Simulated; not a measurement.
# AlH₃+ (doublet): trial inputs and their diagnosis at angle H2–Al1–H3 = 142.6°

3 inputs are run for AlH₃+ (doublet) as typed; the log has to tell whether the result can be used and what must change.

Method: the settings change from run to run; program: unnamed code, Gaussian basis.

11 further runs of the same task are left out: 4 for a known fault of the program, 5 that didn't finish, 2 set aside as unsound or not needed.

## 1. What is computed

The geometry derives from a PBE0/def2-TZVP stationary point (not a proven minimum). One angle is set to the value named; bond lengths are kept.

4 atoms, charge 1, spin multiplicity 2.

Atoms are counted from 1 here; the program's logs count them from 0.

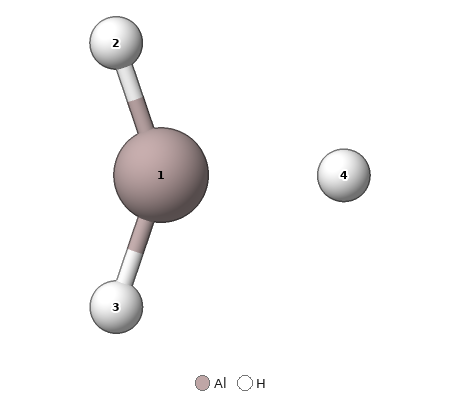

The geometry (aluminium light grey, hydrogen white); atoms are numbered from 1 in the order of the file.

## 2. Attempt 1

File in.yaml:

```yaml
crystal:
  periodic: [false, false, false]
  atoms:
    - {symbol: Al, position_ang: [0.000000, 0.034889, 0.000000]}
    - {symbol: H, position_ang: [0.000000, 0.535175, -1.478007]}
    - {symbol: H, position_ang: [0.000000, 0.535160, 1.478012]}
    - {symbol: H, position_ang: [0.000000, -2.004283, -0.000010]}
basis:
  gaussian: {orbitals: cc-pVDZ}
total_charge: 1
magnetization: {spin_polarized: false, initial_magnetization: 1}
correlation: {method: fic_mrcisd_q, electrons: outside_noble_gas, active_space: {window: {electrons: 2, orbitals: 1}}}
```

Launch:

```
dft run in.yaml --threads 1 --pin off --events-out ev --progress --plain --max-ram 2393MiB
```

The log of the run:

```text
Functional definition: HF
  name "HF"
  cite "Fock, Z. Phys. 61, 126 (1930) doi:10.1007/BF01340294"
  parent pbe
  exchange = exact_x
  correlation = 0
308 factors; integrals over basis functions are off by at most 1.6e-3 eV
mean field evaluation 1: about -6618.8149 eV, gradient 8.5e0 eV
mean field evaluation 2: about -6618.8156 eV, gradient 8.5e0 eV
mean field evaluation 4: about -6619.8245 eV, gradient 8.8e-1 eV
mean field evaluation 8: about -6619.8301 eV, gradient 2.5e-4 eV
mean field -6619.83012267 eV, -243.2742699260 hartree, gradient 2.0e-6 eV, S^2 0.750000; 0 other end points of the search recorded, 0 dependent functions left out
reference -6619.83012267 eV, -243.2742699260 hartree; 8, 7 occupied and 25, 26 virtual orbitals, 308 factors
Error: 2 electrons in 1 orbitals form no window around the highest filled level of the reference
```

Wall time 0.24 s (1 thread of Arm Neoverse N1, shared host).

Diagnosis: The run stopped with an error. The active window can't be built from these electrons and orbitals. To mend it, choose counts that fit the spin, the electrons and the basis.

## 3. Attempt 2

File in.yaml:

```yaml
crystal:
  periodic: [false, false, false]
  atoms:
    - {symbol: Al, position_ang: [0.000000, 0.034889, 0.000000]}
    - {symbol: H, position_ang: [0.000000, 0.535175, -1.478007]}
    - {symbol: H, position_ang: [0.000000, 0.535160, 1.478012]}
    - {symbol: H, position_ang: [0.000000, -2.004283, -0.000010]}
basis:
  gaussian: {orbitals: "6-31++G**"}
total_charge: 1
correlation: {active_space: {window: {electrons: 3, orbitals: 3}}}
accuracy: high
magnetization: {spin_polarized: true, initial_magnetization: 1}
```

Launched as before.

The log of the run:

```text
Error: invalid value for `correlation.active_space`: it starts from restricted Hartree–Fock orbitals; set hamiltonian.xc: hf without magnetization.spin_polarized
```

It took 0.03 s on 1 thread of Arm Neoverse N1, shared host.

What is wrong: The run was refused. An active space is asked on unrestricted orbitals. To mend it, drop spin_polarized: true.

## 4. Attempt 3

File in.yaml:

```yaml
crystal:
  periodic: [false, false, false]
  atoms:
    - {symbol: Al, position_ang: [0.000000, 0.034889, 0.000000]}
    - {symbol: H, position_ang: [0.000000, 0.535175, -1.478007]}
    - {symbol: H, position_ang: [0.000000, 0.535160, 1.478012]}
    - {symbol: H, position_ang: [0.000000, -2.004283, -0.000010]}
basis:
  gaussian: {orbitals: def2-TZVP}
total_charge: 1
magnetization: {spin_polarized: false, initial_magnetization: 1}
hamiltonian: {xc: pbe0}
correlation: {active_space: {window: {electrons: 3, orbitals: 3}}}
accuracy: high
```

Same command.

The log of the run:

```text
Error: invalid value for `correlation.active_space`: it starts from restricted Hartree–Fock orbitals; set hamiltonian.xc: hf without magnetization.spin_polarized
```

It took 0.03 s on 1 thread of Arm Neoverse N1, shared host.

Diagnosis: The run was refused. An active space is asked on a functional's orbitals. Fix: start from Hartree-Fock.

## 5. How the runs ended

| attempt | level | ended | cause | time |
| --- | --- | --- | --- | --- |
| 1 | MRCISD+Q(2,1)/cc-pVDZ | stopped by an error | the active window can't be built from these electrons and orbitals | 0.24 s |
| 2 | CASSCF(3,3)/6-31++G** | refused | an active space is asked on unrestricted orbitals | 0.03 s |
| 3 | CASSCF(3,3)/def2-TZVP | refused | an active space is asked on a functional's orbitals | 0.03 s |

1 stopped by an error, 2 refused.
